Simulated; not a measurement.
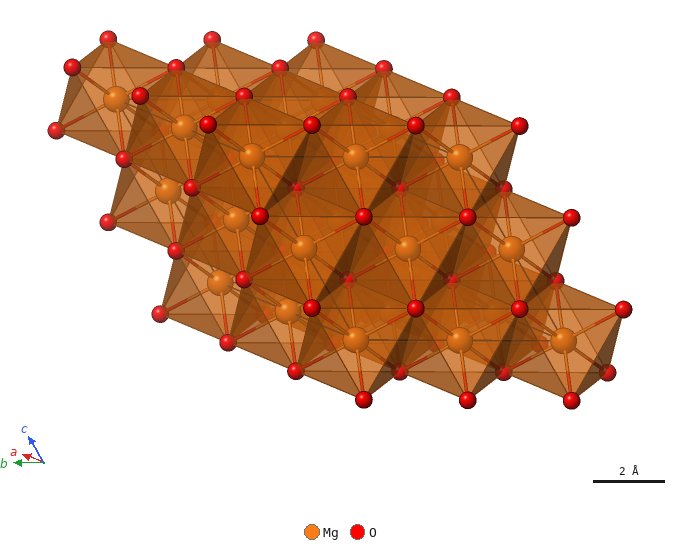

Figure 1. The structure (polyhedral view of the cell of the calculation, seen at an oblique angle; polyhedra are completed across the faces of the cell).

Run report: MgO, single-point calculation

MgO (16 atoms in the cell), computed with DFT PBE, scalar-relativistic, plane waves, PAW, no spin polarisation.

The structure derives from a Materials Project entry. It belongs to a series of runs on one base structure; here: the perfect crystal in a cell of 16 atoms.

Input file:
```yaml
crystal:
  lattice:
    - [0.0, 4.2535896556, -4.2535896556]
    - [4.2535896556, 4.2535896556, 0.0]
    - [4.2535896556, 0.0, -4.2535896556]
  atoms:
    - { symbol: Mg, position: [0.0, 0.0, 0.5] }
    - { symbol: Mg, position: [0.0, 0.5, 0.5] }
    - { symbol: Mg, position: [0.5, 0.0, 0.5] }
    - { symbol: Mg, position: [0.5, 0.5, 0.5] }
    - { symbol: Mg, position: [0.0, 0.0, 1.0] }
    - { symbol: Mg, position: [0.0, 0.5, 1.0] }
    - { symbol: Mg, position: [0.5, 0.0, 1.0] }
    - { symbol: Mg, position: [0.5, 0.5, 1.0] }
    - { symbol: O, position: [0.25, 0.75, 0.25] }
    - { symbol: O, position: [0.25, 0.25, 0.25] }
    - { symbol: O, position: [0.75, 0.75, 0.25] }
    - { symbol: O, position: [0.75, 0.25, 0.25] }
    - { symbol: O, position: [0.25, 0.75, 0.75] }
    - { symbol: O, position: [0.25, 0.25, 0.75] }
    - { symbol: O, position: [0.75, 0.75, 0.75] }
    - { symbol: O, position: [0.75, 0.25, 0.75] }
basis:
  ecutwfc: 420
  xc_grid: 2
kpoints:
  mp_grid: { grid: [2, 2, 2], shift: [0.0, 0.0, 0.0] }
hamiltonian:
  xc: pbe
scf:
  occupations: { method: gaussian, width: 0.01 }
output:
  forces: true
  stress: true
  eigenvalues: true
```

Machine: 4 threads of Intel Xeon @ 2.50GHz (Skylake/Cascade Lake), 189 GiB of memory available, shared host.

Command:
```bash
dft run input.yaml --threads 4 --pin off --max-ram 10240MiB --backend cpu --events-out ev --progress --plain --runs-dir out
```

The program's output:
```
Engine: dft, x86_64-unknown-linux-gnu
Pseudopotentials: kind: paw
Pseudopotential: Mg, paw, valence charge 10, recommended cutoff 420 eV (normal), Mg.paw
Pseudopotential: O, paw, valence charge 6, recommended cutoff 420 eV (normal), O.paw
Functional definition: PBE
  parameter kappa = 0.804
  parameter beta = 0.06672455060314922
  exchange = pbe_x(kappa = kappa, mu = beta*pi^2/3)
  correlation = pbe_c(beta = beta)
Crystal: 16 atoms, lattice volume = 153.921 Å³
Basis set: ecut = 420 eV, 2975 PW (Γ), exchange–correlation on 90×90×90 points (8 copies of the dense FFT grid, shifted against one another)
Bands: 80, of which v1, the nominal top of the filled ones, is band 64 counted from 1 (63 counted from 0)
Symmetry: 384 space group operations
Space group: Fm-3m (ITA 225), of the structure as read, at distance tolerance 5.4e-5 Å
k-points: 3 of 8
Non-local potential: Mg, projectors of the file, l = 0: 3, l = 1: 2, l = 2: 1
Non-local potential: O, projectors of the file, l = 0: 2, l = 1: 2, l = 2: 1
PAW form: soft (Blöchl's): semilocal exchange-correlation on the pseudo side does not see the compensation charge
PAW one-centre angular grid: Mg, 110 points (default); XC on 64 Gauss nodes
PAW one-centre angular grid: O, 110 points (default); XC on 64 Gauss nodes
Initial density: superposition of atomic densities (neutral atoms: chi_scale 0, normalization atom), corrected by the library's trained network
Initial wavefunctions: pseudopotential atomic-orbital guess
Functional: x = pbe(κ = 0.804, μ = 0.2195149727645171), c = pbe(β = 0.06672455060314922)
SCF iter   1: F=—  HF=-19953.009726 eV  |F-HF|=—  |Δ(HF+E_count)|=         —  Δρ=1.14e-3  dr2=1.68e-3  ethr=1.77e-3  ⟨swp⟩=6.3  Hψ=949  notcnv=0  defer=6
preconditioner: auto → Resta (q_TF=auto, 2.646 Å⁻¹)  ε∞=3.3  [insulator: Δε(μ)=4.463 eV  Ē_g=15.638 eV  σ=0.010 eV  W_gap=1.00  n_scr=58 (ndim 8)  ℏωp=23.9 eV  f_vac=0.000  D(μ)=0.00/eV (n_scr^D=0)  ε∞_Penn≈3.3]
SCF iter   2: F=—  HF=-19953.009629 eV  |F-HF|=—  |Δ(HF+E_count)|=   9.78e-5  Δρ=3.97e-4  dr2=6.41e-5  ethr=1.31e-6  ⟨swp⟩=2.0  Hψ=454  notcnv=0  defer=29
SCF iter   3: F=—  HF=-19953.009961 eV  |F-HF|=—  |Δ(HF+E_count)|=   3.32e-4  Δρ=1.96e-4  dr2=2.18e-5  ethr=5.00e-8  ⟨swp⟩=2.0  Hψ=291  notcnv=0  defer=11
automatic band count: iteration 3 solves 74 bands in place of 80: the levels show a gap, and the empty bands left out lie too high to hold charge; the band table lists the bands solved (type scf.n_extra_bands for more)
SCF iter   4: F=—  HF=-19953.010060 eV  |F-HF|=—  |Δ(HF+E_count)|=   9.94e-5  Δρ=6.18e-5  dr2=2.58e-6  ethr=1.71e-8  ⟨swp⟩=2.7  Hψ=318  notcnv=0  defer=11
SCF iter   5: F=—  HF=-19953.010070 eV  |F-HF|=—  |Δ(HF+E_count)|=   9.76e-6  Δρ=9.81e-6  dr2=1.03e-7  ethr=2.01e-9  ⟨swp⟩=2.0  Hψ=291  notcnv=0  defer=11
SCF iter   6: F=-19953.010070 eV  HF=-19953.010070 eV  |F-HF|=7.24e-10  |Δ(HF+E_count)|=   1.48e-7  Δρ=7.22e-7  dr2=3.11e-10  ethr=7.81e-11  ⟨swp⟩=8.0  Hψ=830  notcnv=0
SCF 1 converged in 6 iterations: F = -19953.010070 eV  dr2 = 3.11e-10
  greatest PAW one-centre occupation: 1.000 electrons in one spin orbital (limit 2), on the Mg atom at site 7 (counted from 0), in its partial waves of l = 0
SCF converged after 6 iterations
Free energy (F): -19953.010070 eV
Harris-Foulkes:  -19953.010070 eV  (|F-HF|=7.24e-10)
Internal energy: -19953.010070 eV  (E = F + TS)
E sigma→0 (E₀):  -19953.010070 eV
Fermi energy:    10.017824 eV
--- Per-component energies (eV) ---
  E_band       = -2388.465822
  E_kinetic    = 2040.533672
  E_local      = -12967.936071  (includes V_loc(G=0)·N_el)
  E_nonlocal   = 1142.064862
  E_hartree    = 4488.048862
  E_xc         = -840.187772
  E_vxc        = -1076.533153  (∫ρ·V_xc dr)
  E_paw        = -3601.324238  (= ΣΔE_a)
  E_vpaw       = -502.712707  (= ΣTr[D̂ρ^β])
  E_aug_tail   = 0.019791  (compensation charges beyond the density's cutoff)
  E_ewald      = -10214.229177
  E_smearing   = -0.000000  (= −TS)
  E_closure    = 0.000000  (closes the sum)
  Σ components = -19953.010070   (vs F -19953.010070, Δ=0.00e0)
--- Forces (eV/Å), atoms counted from 1 ---
  atom   1  Mg    -0.00000000    -0.00000000    -0.00000000
  atom   2  Mg    -0.00000000    -0.00000000    -0.00000000
  atom   3  Mg    -0.00000000    -0.00000000    -0.00000000
  atom   4  Mg    -0.00000000    -0.00000000     0.00000000
  atom   5  Mg    -0.00000000    -0.00000000    -0.00000000
  atom   6  Mg    -0.00000000    -0.00000000    -0.00000000
  atom   7  Mg    -0.00000000    -0.00000000     0.00000000
  atom   8  Mg    -0.00000000    -0.00000000    -0.00000000
  atom   9  O      0.00000000    -0.00000000    -0.00000000
  atom  10  O     -0.00000000     0.00000000    -0.00000000
  atom  11  O      0.00000000     0.00000000    -0.00000000
  atom  12  O     -0.00000000     0.00000000    -0.00000000
  atom  13  O     -0.00000000    -0.00000000     0.00000000
  atom  14  O      0.00000000     0.00000000     0.00000000
  atom  15  O      0.00000000     0.00000000    -0.00000000
  atom  16  O      0.00000000     0.00000000    -0.00000000
  max |Σ_I F_I| component: 5.45e-25 eV/Å
--- Stress (GPa, compression-positive) ---
        0.055222      -0.000000       0.000000
       -0.000000       0.055222       0.000000
       -0.000000       0.000000       0.055222
  P = ⅓ Tr σ = 0.0552 GPa (0.552 kbar)
--- Band table (eV) ---
  k-point 0: bands = ["-64.6321", "-64.6246", "-64.6246", "-64.6246", "-64.6246", "-64.6222", "-64.6222", "-64.6222", "-31.4329", "-31.4329", "-31.4329", "-31.4329", "-31.4215", "-31.4215", "-31.4215", "-31.3822", "-31.3822", "-31.3822", "-31.3822", "-31.3822", "-31.3822", "-31.3644", "-31.3644", "-31.3644", "-31.3644", "-31.3644", "-31.3644", "-31.3644", "-31.3644", "-31.3566", "-31.3566", "-31.3566", "-9.3170", "-8.0732", "-8.0732", "-8.0732", "-8.0732", "-7.8607", "-7.8607", "-7.8607", "3.3055", "3.3055", "3.3055", "3.3055", "3.8512", "3.8512", "3.8512", "6.4887", "6.4887", "6.4887", "6.4887", "6.4887", "6.4887", "7.1710", "7.1710", "7.1710", "7.1710", "7.1710", "7.1710", "7.1710", "7.1710", "7.7907", "7.7907", "7.7907", "12.2449", "15.5129", "15.5129", "15.5129", "15.5129", "16.8861", "16.8861", "16.8861", "17.4537", "17.4537"]
  k-point 1: bands = ["-64.6284", "-64.6284", "-64.6234", "-64.6234", "-64.6234", "-64.6234", "-64.6234", "-64.6234", "-31.4169", "-31.4169", "-31.4169", "-31.4169", "-31.4169", "-31.4169", "-31.3949", "-31.3949", "-31.3836", "-31.3836", "-31.3836", "-31.3836", "-31.3836", "-31.3836", "-31.3733", "-31.3733", "-31.3733", "-31.3733", "-31.3733", "-31.3733", "-31.3605", "-31.3605", "-31.3605", "-31.3605", "-8.7443", "-8.7443", "-7.9759", "-7.9759", "-7.9759", "-7.9759", "-7.9759", "-7.9759", "4.0931", "4.0931", "4.0931", "4.0931", "4.0931", "4.0931", "5.1890", "5.1890", "5.9463", "5.9463", "5.9463", "5.9463", "5.9463", "5.9463", "6.8127", "6.8127", "6.8127", "6.8127", "6.8127", "6.8127", "7.4674", "7.4674", "7.4674", "7.4674", "14.6210", "14.6210", "17.2916", "17.2916", "17.2916", "17.2916", "17.2916", "17.2916", "19.1149", "19.1149"]
  k-point 2: bands = ["-64.6271", "-64.6271", "-64.6246", "-64.6246", "-64.6246", "-64.6246", "-64.6222", "-64.6222", "-31.4102", "-31.4102", "-31.4102", "-31.4102", "-31.4018", "-31.4018", "-31.4018", "-31.4018", "-31.3910", "-31.3910", "-31.3855", "-31.3855", "-31.3855", "-31.3855", "-31.3839", "-31.3839", "-31.3694", "-31.3694", "-31.3694", "-31.3694", "-31.3645", "-31.3645", "-31.3645", "-31.3645", "-8.5940", "-8.5940", "-8.1504", "-8.1504", "-8.1504", "-8.1504", "-7.8019", "-7.8019", "4.3867", "4.3867", "4.3867", "4.3867", "4.9439", "4.9439", "4.9439", "4.9439", "5.2197", "5.2197", "5.8695", "5.8695", "5.8695", "5.8695", "6.0753", "6.0753", "7.0808", "7.0808", "7.0808", "7.0808", "7.1697", "7.1697", "7.1697", "7.1697", "15.5693", "15.5693", "17.0080", "17.0080", "17.0080", "17.0080", "18.8853", "18.8853", "19.2448", "19.2448"]
```

Summary:

```csv
quantity,value
outcome,converged
space group (tolerance 0.01 Å),Fm-3m (225)
electrons treated,128
free energy,−19953.0101 eV
Fermi energy,10.018 eV
gap on the k-point mesh,4.45 eV
pressure,0.06 GPa
largest force (length of the vector),under 0.001 eV/Å
wall time,3 s (CPU time 5 s)
peak memory,0.46 GiB
```

Remarks:

The k-point mesh is coarse for a cell of this size, so the results may not be converged.
